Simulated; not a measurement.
# Bands by layer and vacuum level of the (100) face of bcc K (6-atom slab), part 2 of 2

How far below the vacuum do the levels of the (100) face of bcc K (6-atom slab) lie, and where along the normal do they sit?

DFT, PBEsol, plane-wave PAW, default files, scalar-relativistic.

So far, work function, upper face (eV): step 2 (relaxing the atoms) 2.24.

**3. Bands by layer**

The main run: bands along the zone's path, each state's share in the top and middle regions, the DOS and the planar potential.

Input file input.yaml:

```yaml
crystal:
  lattice:
    - [5.225, 0.0, 0.0]
    - [0.0, 5.225, 0.0]
    - [0.0, 0.0, 26.0625]
  atoms:
    - { symbol: K, position: [1.0, 1.0, 0.75059952] }
    - { symbol: K, position: [0.5, 0.5, 0.650359712] }
    - { symbol: K, position: [1.0, 1.0, 0.550119904] }
    - { symbol: K, position: [0.5, 0.5, 0.449880096] }
    - { symbol: K, position: [1.0, 1.0, 0.349640288] }
    - { symbol: K, position: [0.5, 0.5, 0.24940048] }
kpoints:
  mp_grid: { grid: [8, 8, 1] }
scf:
  occupations: { method: fermi_dirac, width: 0.05 }
  n_extra_bands: 23
hamiltonian:
  xc: pbesol
  pseudopotentials: { kind: paw }
output:
  forces: true
  write_potential: true
  volumetric_format: []
  efg: { contact_densities: true }
  dos:
    projected: true
    de: 0.05
    e_range: [-30, 12]
    method: { smearing: { sigma: 0.15, scheme: gaussian } }
  eigenstates:
    kpoints:
      - [0.5, 0.5, 0.0]
      - [0.475, 0.475, 0.0]
      - [0.45, 0.45, 0.0]
      - [0.425, 0.425, 0.0]
      - [0.4, 0.4, 0.0]
      - [0.375, 0.375, 0.0]
      # [... 40 more points ...]
      - [0.5, 0.42857143, 0.0]
      - [0.5, 0.46428571, 0.0]
    e_range: [-8.0, 4.0]
    unfold:
      supercell_matrix: [[1, 0, 0], [0, 1, 0], [0, 0, 1]]
      layers:
        axis: 3
        edges: [0.095923, 0.29952, 0.44988, 0.55012, 0.70048, 0.904077]
```

The run is started by

```
$ dft run input.yaml --threads 4 --pin off --max-ram 10240MiB --backend cpu --events-out ev --progress --plain --runs-dir out
```

Numbers of over 12 decimals in the logs are rounded to 6 here.

The program printed:

```text
[...]
Crystal: 6 atoms, lattice volume = 711.523 Å³
Basis set: ecut = 420 eV, 13983 PW (Γ), exchange–correlation on 72×72×360 points (8 copies of the dense FFT grid, shifted against one another)
Bands: 50, of which v1, the nominal top of the filled ones, is band 27 counted from 1 (26 counted from 0)
Symmetry: 16 space group operations
[...]
k-points: 15 of 64
[...]
SCF iter   1: F=—  HF=-9095.750042 eV  |F-HF|=—  |Δ(HF+E_count)|=         —  Δρ=9.53e-4  dr2=1.12e-2  ethr=1.77e-3  ⟨swp⟩=9.3  Hψ=4458  notcnv=0  defer=99
[...]
SCF iter   7: F=-9095.753722 eV  HF=-9095.753722 eV  |F-HF|=5.26e-9  |Δ(HF+E_count)|=   1.35e-7  Δρ=1.18e-6  dr2=2.32e-8  ethr=1.85e-10  ⟨swp⟩=22.8  Hψ=6191  notcnv=0
SCF 1 converged in 7 iterations: F = -9095.753722 eV  dr2 = 2.32e-8
[...]
NSCF: frozen V_eff on 48 k-points
[...]
SCF converged after 7 iterations
Free energy (F): -9095.753722 eV
[...]
Internal energy: -9095.714300 eV  (E = F + TS)
E sigma→0 (E₀):  -9095.734011 eV
Entropy (-TS):   -0.039422 eV (-6.570 meV/atom)
Fermi energy:    0.268509 eV
[...]
--- Forces (eV/Å), atoms counted from 1 ---
  atom   1  K      0.00000000    -0.00000000     0.01437809
  atom   2  K      0.00000000     0.00000000    -0.00836454
  atom   3  K      0.00000000    -0.00000000     0.01160437
  atom   4  K      0.00000000    -0.00000000    -0.01160437
  atom   5  K      0.00000000     0.00000000     0.00836454
  atom   6  K      0.00000000     0.00000000    -0.01437809
  max |Σ_I F_I| component: 1.92e-27 eV/Å
--- PAW observables at the nuclei: V_zz in 10²¹ V/m², potentials from the cell's mean, atoms counted from 1 ---
  atom   1  K  V_zz =    +0.466606   η = 0.0000   by run symmetry: allowed
            electrostatic potential = -2056.224097 V   contact ρ = 34669.513300 e/Å³
  atom   2  K  V_zz =    -0.053479   η = 0.0000   by run symmetry: allowed
            electrostatic potential = -2056.604252 V   contact ρ = 34669.431770 e/Å³
  atom   3  K  V_zz =    -0.088867   η = 0.0000   by run symmetry: allowed
            electrostatic potential = -2056.568270 V   contact ρ = 34669.541163 e/Å³
  atom   4  K  V_zz =    -0.088867   η = 0.0000   by run symmetry: allowed
            electrostatic potential = -2056.568270 V   contact ρ = 34669.541163 e/Å³
  atom   5  K  V_zz =    -0.053479   η = 0.0000   by run symmetry: allowed
            electrostatic potential = -2056.604252 V   contact ρ = 34669.431770 e/Å³
  atom   6  K  V_zz =    +0.466606   η = 0.0000   by run symmetry: allowed
            electrostatic potential = -2056.224097 V   contact ρ = 34669.513300 e/Å³
--- Band table (eV; the first three rows and the last of 15) ---
  k-point 0: bands = [... 23 lower, -15.2404, -1.8340, -1.4616, -0.8897, -0.1728, 0.5484, 1.2608, 1.7936, ... 19 higher]
  k-point 1: bands = [... 23 lower, -15.2415, -1.7353, -1.3656, -0.7979, -0.0863, 0.6286, 1.3281, 1.7943, ... 19 higher]
  k-point 2: bands = [... 23 lower, -15.2418, -1.4441, -1.0826, -0.5279, 0.1674, 0.8643, 1.1421, 1.4440, ... 19 higher]
  k-point 14: bands = [... 23 lower, -15.2444, 0.8138, 0.8138, 1.0091, 1.0091, 1.1879, 1.1879, 1.2224, ... 19 higher]
```

Run time: 30 s. Hardware: 4 threads of Intel Xeon Platinum 8488C (Sapphire Rapids), shared host; peak memory 1.7 GiB; 1.9 min of CPU time.

The column dr2 measures how far the density is from self-consistency, as an energy; F and HF (Harris–Foulkes) agree once it is small.

Numbers from this step:

```yaml
free_energy: -9095.7537 eV
energy_at_zero_smearing: -9095.7340 eV
smearing_term_ts: 0.03942 eV
fermi_energy: 0.2685 eV
zero_of_energy: Fermi level
share_of_occupied_states_in_no_projected_shell: 0.0051 of the occupied states in the window
dos_at_the_fermi_level: 4.633 states/eV/cell
work_function_upper_face: 2.265 eV
work_function_lower_face: 2.265 eV
```

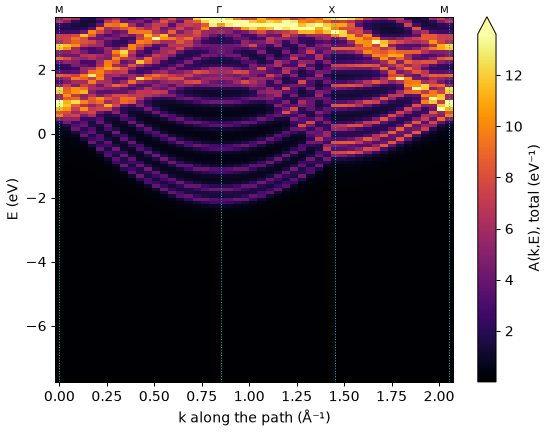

A(k,E), total over k along the path and E. Zero: Fermi level.

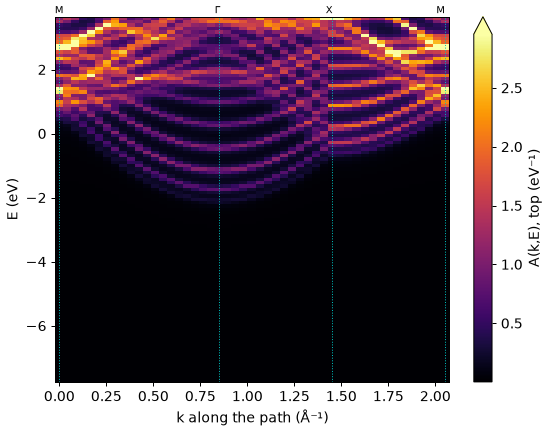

A(k,E), top over k along the path and E. Zero: Fermi level.

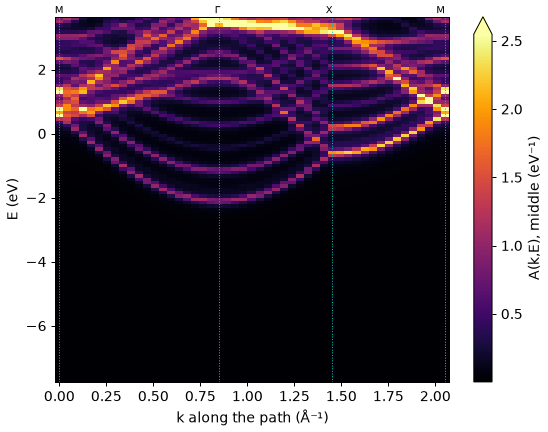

A(k,E), middle over k along the path and E. Zero: Fermi level.

Peaks of A(k,E) at the labelled points: for each region the eleven nearest the zero at most, each over 6 % of that point's highest, and the highest may be left out; weight and spread sum the levels within three half widths or 0.3 eV, so near peaks share levels. Peaks of the spectral function, the first 40 of 86 rows:

```csv
point,weight on,E (eV),A (1/eV),weight near the peak,rms spread of levels (eV)
M,total,0.56,9.941,4,0.098
M,total,0.74,11.78,8,0.163
M,total,0.94,17.34,6,0.093
M,total,1.34,13.36,4,0.044
M,total,1.8,8.942,2,0
M,total,2.34,9.177,2,0
M,total,2.68,12.38,4,0.051
M,total,2.74,12.45,6,0.154
M,total,3.02,9.39,4,0.132
M,total,3.54,8.357,2,0
M,top,0.56,0.64,0.204,0.098
M,top,0.94,2.608,0.717,0.069
M,top,1.38,3.498,1.052,0.044
M,top,1.8,2.051,0.453,0
M,top,2.34,2.495,0.532,0
M,top,2.68,4.502,1.49,0.051
M,top,2.74,4.435,1.919,0.14
M,top,3.02,2.182,1.153,0.128
M,top,3.54,1.647,0.386,0
M,middle,0.56,2.564,1.141,0.098
M,middle,0.74,2.863,1.326,0.134
M,middle,1.32,2.765,0.838,0.043
M,middle,1.8,0.663,0.124,0
M,middle,2.34,1.546,0.37,0
M,middle,2.76,0.424,0.392,0.129
M,middle,3.02,1.312,0.354,0.088
M,middle,3.54,1.371,0.334,0
Γ,total,-2.1,4.216,1,0
Γ,total,-1.74,4.224,1,0
Γ,total,-1.16,4.177,1,0
Γ,total,-0.44,4.157,1,0
Γ,total,0.28,4.184,1,0
Γ,total,1,4.274,1,0
Γ,total,1.54,4.983,2,0.103
Γ,total,1.74,5.83,4,0.186
Γ,total,1.9,6.23,3,0.12
Γ,total,2,5.754,3,0.12
Γ,total,2.5,5.033,2,0.104
Γ,top,-2.1,0.296,0.062,0
Γ,top,-1.72,0.786,0.19,0
```

The DOS has structure finer than the step of the table below, so its rows give means over 2 eV, whole bins alone (the curve runs from -17.9 to 3.73 eV). Peaks (eV: height): total -15.6: 81.8, 3.2: 17.6; K 4s -0.3: 4.61, 0.4: 5.26; K 4p* 2.2: 12.5, 3.2: 17.2; K 3p -15.6: 81.7.

* holds the states left over by the projection beside any projected weight of its own. The DOS by E, zero at the Fermi level; means over each step; values in states/eV/cell:

```csv
E (eV),total,K 4s,K 4p*,K 3p
-16,18.0,0.0317,0,18.0
-14,1.1e-4,0,0,1.1e-4
-12,0,0,0,0
-10,0,0,0,0
-8,0,0,0,0
-6,0,0,0,0
-4,0,0,0,0
-2,1.05,1.03,0.0167,0
0,5.10,3.74,1.36,0
2,10.5,0.764,9.72,0
```

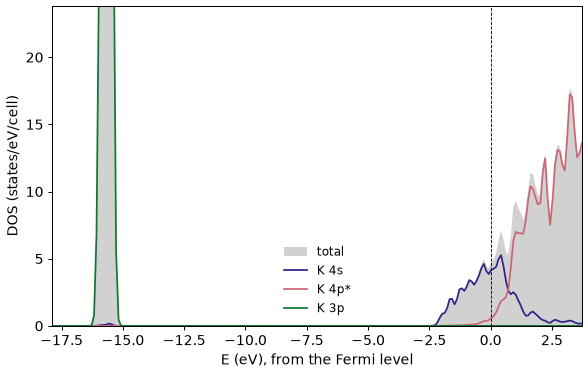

DOS, plotted against E. The peaks of deep states run off the scale.

Simulated valence spectra by photon energy, shown to 13 eV, since a deeper line would dwarf them at some energies; the 100 % can be that line's tail at the edge; this run's widths, added to any smearing of the DOS itself: Gaussian 0.45 eV, Lorentzian 0.05 eV plus 0.03 an eV of depth. Intensity against binding energy, zero at the Fermi level; values in % of the maximum within 13 eV:

```csv
binding energy (eV),21.2 eV,60 eV,1486.7 eV,5950 eV
-1,0.668,1.68,2.55,1.11
0,57.9,59.8,57.1,55.6
1,71.2,67.3,75.1,76.0
2,15.3,12.3,21.5,21.4
3,0.519,2.22,3.84,1.37
4,0.195,2.28,4.05,1.11
5,0.106,2.61,4.71,1.18
6,0.0668,3.11,5.67,1.37
7,0.0462,3.83,7.02,1.66
8,0.0338,4.85,8.94,2.09
9,0.0259,6.36,11.8,2.75
10,0.0205,8.72,16.3,3.80
11,0.0166,12.7,24.1,5.60
12,-,20.3,39.1,9.11
```

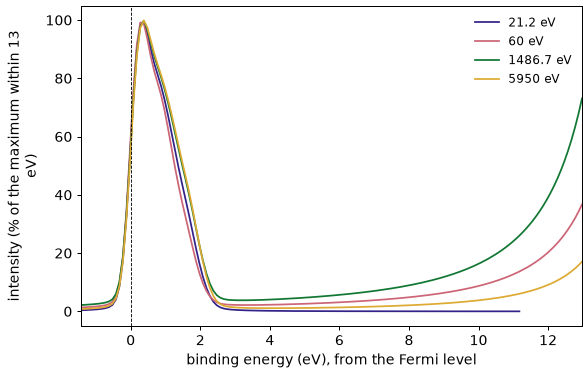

Intensity against binding energy.

Maxima picked by a test of local sharpness, so broad peaks and shoulders can be missing; peaks within 0.45 eV of a curve's cut are left out. Valence peaks, by row:

```csv
photon energy (eV),binding energy (eV),height (% of the maximum within 13 eV),main shell,its share (%)
21.2,0.35,100,K 4s,98.59
60,15.85,2924,K 3p,99.97
60,0.3,100,K 4s,97.22
1487,15.65,4888,K 3p,99.97
1487,0.35,100,K 4s,96.74
5950,15.65,1136,K 3p,99.88
5950,0.35,100,K 4s,99.25
```

The planar mean, electrostatic potential oscillates, so the rows of the table below give means over windows of 2.61 Å about each position, cut where the curve ends. Its maxima inside the range that stand out by 2 % of the span (Å: eV): 7.8: 0.955, 10.4: 0.938, 13.0: 0.921, 15.6: 0.938, 18.2: 0.955. Its minima: 6.5: -2.80, 9.1: -2.63, 11.7: -2.67, 14.3: -2.67, 16.9: -2.63, 19.5: -2.80.

From the Fermi level. Planar mean, electrostatic potential against z; means over each step:

```csv
z (Å),"planar mean, electrostatic potential (eV)"
1.30,2.26
3.92,2.02
6.53,-0.710
9.14,-0.650
11.75,-0.684
14.36,-0.684
16.97,-0.650
19.58,-0.703
22.19,2.03
24.80,2.26
```

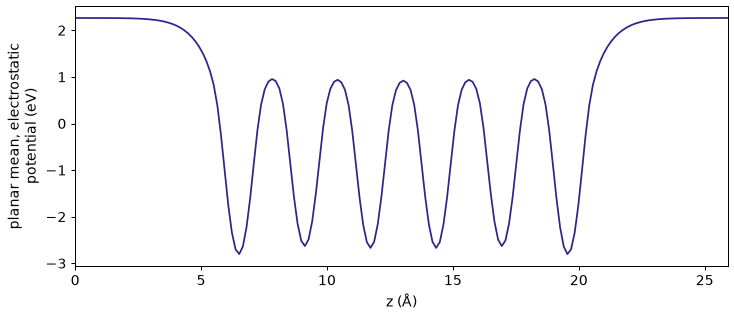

Planar mean, electrostatic potential against z.

Window up to 3.7 eV. Shell moments, by row:

```csv
element,shell,occupied states an atom,centre of occupied part (eV),rms width of occupied part (eV),centre up to the window's top (eV),rms width up to the window's top (eV)
K,4s,0.9693,-0.98,1.634,-0.07086,1.601
K,3p,5.989,-15.65,0.1879,-15.65,0.1879
K,4p*,0.04328,-0.4669,0.4328,2.398,0.9305
```

Recipe: projected DOS times atomic cross section and asymmetry factor (linear light, 0° from the polarisation), occupied states only, Fermi edge at 77 K, a Lorentzian width of 0.05 eV growing by 0.03 eV per eV of binding energy, and a resolution of 0.45 eV. Each atom is damped by exp[−depth/(λ cos θ)], θ = 75° from the normal, λ from the universal curve. Curves are cut 10 eV under the photon energy, above any shell that the free atom's threshold puts out of reach, or at the lower edge of the window: 11.2 eV at 21.2 eV, 17.9 eV at 60 eV, 17.9 eV at 1486.7 eV and 17.9 eV at 5950 eV. A star in tables and legends marks shells that hold the states left over by the projection (0.5 % of the filled ones), a stand-in for orbitals that the files don't project on. Matrix elements of the solid and inelastic losses aren't modelled, nor non-dipole terms, which matter above 3 keV.

Share of each shell in the spectrum's area (%), by photon energy:

```csv
shell,21.2 eV,60 eV,1486.7 eV,5950 eV
K 4s,99.0,3.7,2.3,9.7
K 3p,0.0,96.3,97.7,90.3
```

Regions along c: top from 18.3 to 23.6 Å, middle from 11.7 to 14.3 Å.

States with weight above 0.08 nearest the zero at M of the zone, within the window kept, -2.1 to 3.7 eV (levels that the program groups as degenerate share a row):

```csv
E (eV),"weight, total","weight, top","weight, middle"
0.55,2.00,0.10,0.55
0.74,2.00,0.10,0.60
0.92,2.00,0.31,0.13
0.95,2.00,0.30,0.06
1.31,2.00,0.44,0.50
1.40,2.00,0.61,0.34
1.81,2.00,0.45,0.12
2.33,2.00,0.53,0.37
2.66,2.00,0.77,0.04
2.76,2.00,0.72,0.04
```

States with weight above 0.08 nearest the zero at Γ of the zone, within the window kept, -2.1 to 3.7 eV (levels that the program groups as degenerate share a row):

```csv
E (eV),"weight, total","weight, top","weight, middle"
-2.10,1.00,0.06,0.28
-1.73,1.00,0.19,0.02
-1.16,1.00,0.27,0.23
-0.44,1.00,0.27,0.06
0.28,1.00,0.23,0.14
0.99,1.00,0.20,0.14
1.52,1.00,0.24,0.04
1.73,1.00,0.06,0.28
1.89,1.00,0.25,0.10
2.02,1.00,0.19,0.02
```

States with weight above 0.08 nearest the zero at X of the zone, within the window kept, -2.1 to 3.7 eV (levels that the program groups as degenerate share a row):

```csv
E (eV),"weight, total","weight, top","weight, middle"
-0.62,2.00,0.12,0.57
-0.29,2.00,0.36,0.04
0.20,2.00,0.50,0.47
0.87,2.00,0.55,0.13
1.48,2.00,0.49,0.29
2.10,2.00,0.48,0.22
2.64,2.00,0.52,0.18
3.11,2.00,0.42,0.24
3.20,2.00,0.10,0.52
3.37,2.00,0.18,0.32
```

The largest force component on a free atom is 0.014 eV/Å, so the atoms are at rest for these settings too. At the Fermi level the DOS is 4.63 states/eV a cell, and on the broadened curves K 4s holds 88 % of the total there.

**4. Other settings**

This step: DFT, PBEsol, plane-wave PAW, default files, scalar-relativistic; changed: scf.occupations.method = "tetrahedron".

Some settings are changed to see whether the read-outs move.

input.yaml, the sections that differ from step 3:

```yaml
scf:
  occupations: { method: tetrahedron }
  n_extra_bands: 23
output:
  forces: true
  write_potential: true
  volumetric_format: []
  dos:
    projected: true
    de: 0.05
    e_range: [-30, 12]
    method: { smearing: { sigma: 0.15, scheme: gaussian } }
# crystal, kpoints, hamiltonian: as in step 3
```

The program printed:

```text
Warning: output.forces, output.stress, relax.cell or npt_langevin: where a Kohn–Sham band that disperses or a degenerate level is filled in part under the method tetrahedron, the forces or the stress that this run publishes need not agree with its energy (scf.occupations.method in the input reference, under Limitations); prefer a smearing scheme for the forces or the stress
[...]
Crystal: 6 atoms, lattice volume = 711.523 Å³
Basis set: ecut = 420 eV, 13983 PW (Γ), exchange–correlation on 72×72×360 points (8 copies of the dense FFT grid, shifted against one another)
Bands: 50, of which v1, the nominal top of the filled ones, is band 27 counted from 1 (26 counted from 0)
Symmetry: 16 space group operations
[...]
k-points: 15 of 64
[...]
SCF iter   1: F=—  HF=-9095.731682 eV  |F-HF|=—  |Δ(HF+E_count)|=         —  Δρ=9.38e-4  dr2=5.56e-3  ethr=1.77e-3  ⟨swp⟩=8.8  Hψ=4288  notcnv=0  defer=132
[...]
SCF iter  10: F=-9095.734477 eV  HF=-9095.734477 eV  |F-HF|=5.46e-11  |Δ(HF+E_count)|=   1.08e-7  Δρ=1.24e-7  dr2=1.20e-10  ethr=4.90e-12  ⟨swp⟩=4.9  Hψ=3175  notcnv=0
SCF 1 converged in 10 iterations: F = -9095.734477 eV  dr2 = 1.20e-10
[...]
SCF converged after 10 iterations
Stability not checked: this state was not tested for a lower state beside it, because cold or Methfessel-Paxton smearing, or corrected tetrahedra, fill the levels in a way that the test cannot read (fill_not_monotonic; see scf.lower_state_search)
an eigenvalue changed by more than its tolerance at an iteration that met the thresholds in force, so the SCF went on 2 times: the last check found none over its tolerance
Free energy (F): -9095.734477 eV
[...]
Internal energy: -9095.733925 eV  (E = F + TS)
E sigma→0 (E₀):  -9095.734477 eV
Entropy (-TS):   -0.000552 eV (-0.092 meV/atom)
Fermi energy:    0.262230 eV
[...]
--- Forces (eV/Å), atoms counted from 1 ---
  atom   1  K      0.00000000     0.00000000     0.01193212
  atom   2  K      0.00000000     0.00000000    -0.01247128
  atom   3  K      0.00000000    -0.00000000     0.00614880
  atom   4  K      0.00000000    -0.00000000    -0.00614880
  atom   5  K      0.00000000     0.00000000     0.01247128
  atom   6  K      0.00000000     0.00000000    -0.01193212
  max |Σ_I F_I| component: 2.87e-27 eV/Å
--- Band table (eV; the first three rows and the last of 15) ---
  k-point 0: bands = [... 23 lower, -15.2319, -1.8229, -1.4594, -0.8849, -0.1699, 0.5500, 1.2651, 1.7893, ... 19 higher]
  k-point 1: bands = [... 23 lower, -15.2334, -1.7242, -1.3634, -0.7932, -0.0834, 0.6302, 1.3327, 1.8050, ... 19 higher]
  k-point 2: bands = [... 23 lower, -15.2320, -1.4330, -1.0804, -0.5231, 0.1703, 0.8658, 1.1536, 1.4468, ... 19 higher]
  k-point 14: bands = [... 23 lower, -15.2340, 0.8247, 0.8247, 1.0210, 1.0210, 1.1917, 1.1917, 1.2259, ... 19 higher]
```

Run time: 12 s. Hardware: 4 threads; peak memory 1.3 GiB; 46 s of CPU time.

This step gave:

```
free energy                                    : -9095.7345 eV
smearing term TS                               : 5.52e-4 eV
Fermi energy                                   : 0.2622 eV
share of occupied states in no projected shell : 0.0049 of the occupied states in the window
DOS at the Fermi level                         : 4.520 states/eV/cell
work function, upper face                      : 2.261 eV
work function, lower face                      : 2.261 eV
```

The DOS has structure finer than the step of the table below, so its rows give means over 2 eV, whole bins alone (the curve runs from -17.9 to 3.73 eV). Peaks (eV: height): total -15.5: 79.1, 3.2: 17.4; K 4s -0.3: 4.65, 0.4: 5.29; K 4p* 2.2: 12.5, 3.2: 17.0; K 3p -15.5: 78.9.

* holds the states left over by the projection beside any projected weight of its own. DOS against E, zero at the Fermi level; means over each step; values in states/eV/cell:

```csv
E (eV),total,K 4s,K 4p*,K 3p
-16,18.0,0.0317,0,18.0
-14,1.9e-4,0,0,1.9e-4
-12,0,0,0,0
-10,0,0,0,0
-8,0,0,0,0
-6,0,0,0,0
-4,0,0,0,0
-2,1.03,1.01,0.0163,0
0,5.06,3.74,1.32,0
2,10.5,0.775,9.70,0
```

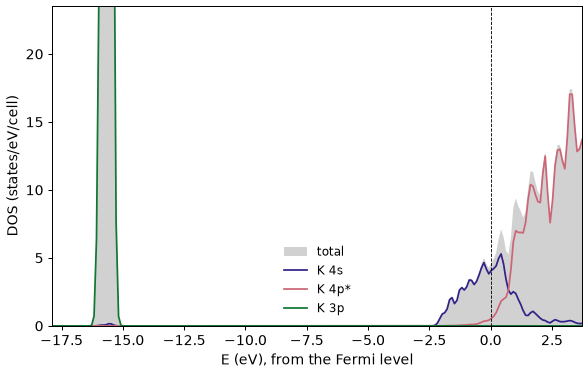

DOS, plotted against E. The peaks of deep states run off the scale.

Side by side:

```csv
quantity,this run,base run,difference
"work function, upper face (eV)",2.2615,2.2651,-0.00360
"work function, lower face (eV)",2.2615,2.2651,-0.00360
DOS at the Fermi level (states/eV/cell),4.5197,4.6327,-0.113
```

The work function move by 0.00 eV at most against the base run, so this change doesn't matter for them.

**5. Outcome**

```
work function          : 2.27 eV
states held at the top : 2.66 eV at M (38 % on each face); 2.76 eV at M (36 % on each face)
```

**Reading.** The Fermi level of the (100) face of bcc K (6-atom slab) lies 2.27 eV below the vacuum. 2 levels of weight over 0.3 between −3.0 and 3.0 eV at the labelled points keep to the outer layers (over 36 % in the top region, under 6 % in the middle), as surface states do (in so thin a slab a quantum-well level with a node in the middle can look the same); of these the nearest to the zero is at 2.66 eV (M), an empty state that only inverse or two-photon photoemission would see. At 21.2 eV the valence spectrum has its highest listed peak within 10.8 eV at 0.3 eV (K 4s). At 1486.7 eV the valence spectrum has its highest listed peak within 13 eV at 0.3 eV (K 4s), and the deeper K 3p line at 15.7 eV is higher still (without the spin–orbit splitting that a measurement shows). The shell named is the one with most of the intensity, cross sections included, not always the one with most states there. Small or evenly spaced maxima in the DOS and spectra can be ripples of the k-mesh or the slab's few quantum-well levels. The slab's own atoms span 13.1 Å, so bulk bands appear as a few quantum-well levels, and states of the two faces can mix.

[Logs are printed without paths, hosts, clocks, repeated set-up lines and the standing remarks that a program may print on its own settings, such as how far it seeks lower states.]

[Hosts, paths, dates, database ids (printed as entryN), source tags and the programs' standing remarks are cut or masked in the printed files.]

[Maps of the electrostatic potential energy from the program leave out the sawtooth potential of an applied field or a dipole correction, so their vacuum need not be flat; work functions include it.]
